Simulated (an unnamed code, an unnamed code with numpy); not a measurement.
# BN: strain of the second free axis against imposed strain, fitted and tested on a withheld row

System: BN, 1 B and 1 N in the cell. From the study “BN under uniaxial strain along [110]”.

Method: DFT r2SCAN, scalar-relativistic, plane waves, PAW; PAW set soft_1 (unnamed code). Settings shared by all rows: cutoff 500 eV, 8×8×8 k-mesh. Under compression the gap changes by -89 meV for each per cent of compression (line through 5 points, worst residual 2 meV). Under tension the gap changes by -148 meV for each per cent of tension (line through 5 points, worst residual 1 meV). The strain splits the valence top: the next level lies 53 meV below it at -1 % and 50 meV below it at +1 %. Without spin–orbit coupling, spacings that are not well above its splitting, and the hole masses, are not those of the real crystal. Semilocal functionals usually give gaps that are too small, and light masses that are too light along with them.

Strain along [110] imposed, the two axes across it free; first free axis [1-10], second [001].

Computed values, one withheld:

```csv
imposed strain,strain of the second free axis
-0.02,0.00430
-0.015,0.00322
-0.01,0.00213
-0.005,0.00107
0,0.00000
0.005,?
0.01,-0.00213
0.015,-0.00318
0.02,-0.00423
```

Q: Choose a law, fit it, and give the withheld strain of the second free axis (imposed strain = 0.005).

**Law.** Within linear elasticity a free axis answers in proportion to the imposed strain x; a constant takes up the residual stress of the start and a quadratic term the anharmonic part. In symbols, η = c0 + c1 x + c2 x².

**Fit.** Least squares on 8 rows gives c0 = -3.2845e-6, c1 = -0.213257 and c2 = 0.0949079.

```csv
imposed strain,computed,fit,computed − fit
-0.02,0.00430,0.004300,0.000000
-0.015,0.00322,0.003217,0.000003
-0.01,0.00213,0.002139,-0.000009
-0.005,0.00107,0.001065,0.000005
0,0.00000,-0.000003,0.000003
0.01,-0.00213,-0.002126,-0.000004
0.015,-0.00318,-0.003181,0.000001
0.02,-0.00423,-0.004230,0.000000
```

The ratio is c1 = -0.213.

**Prediction.** At imposed strain = 0.005 the law predicts -0.001067. The computed value is -0.00107, within one unit of its last digit of the prediction. The row lies between fitted rows, so this is an interpolation. The miss is of the size of the rounding of the printed values.

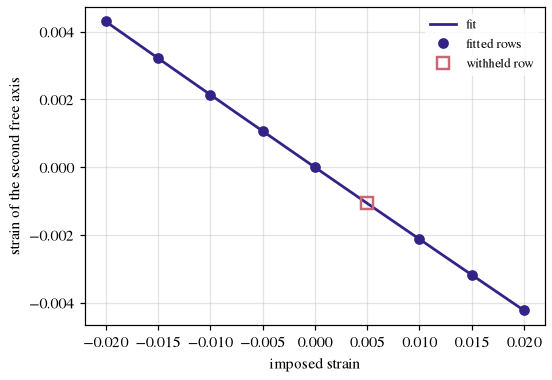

The rows, the fitted law and the withheld row.

Wall times in the study that this comes from, which may hold more runs than are used here (unnamed code, r2SCAN, BN, 2 atoms, k-mesh 8×8×8, cutoff 500 eV), all on 4 threads of Arm Neoverse V1, shared host:

| run | dense mesh | runs | wall time |
| --- | --- | --- | --- |
| SCF | – | 2 | 0.52 to 1 s each |
| cell relaxation | – | 2 | 1.5 to 1.6 s each |
| SCF, dense-mesh levels and bands, from a saved state | 16×16×16 | 1 | 1.1 s |
| SCF and states at listed k-points, from a saved state | – | 9 | 0.85 to 1.7 s each |
| relaxation of atoms | – | 16 | 2.5 to 3.3 s each |
| SCF, dense-mesh levels and bands, from a saved state | 8×8×8 | 8 | 1.4 to 1.6 s each |

Each time is that of one step. Some steps read the files of earlier runs, which need not all be listed here.

[Launcher and loader lines and one remark on files are left out of these logs.]

[Logs are printed without paths, hosts, clocks, repeated set-up lines and the standing remarks that a program may print on its own settings, such as how far it seeks lower states.]

[Hosts, paths, dates, database ids (printed as entryN), source tags and the programs' standing remarks are cut or masked in the printed files.]
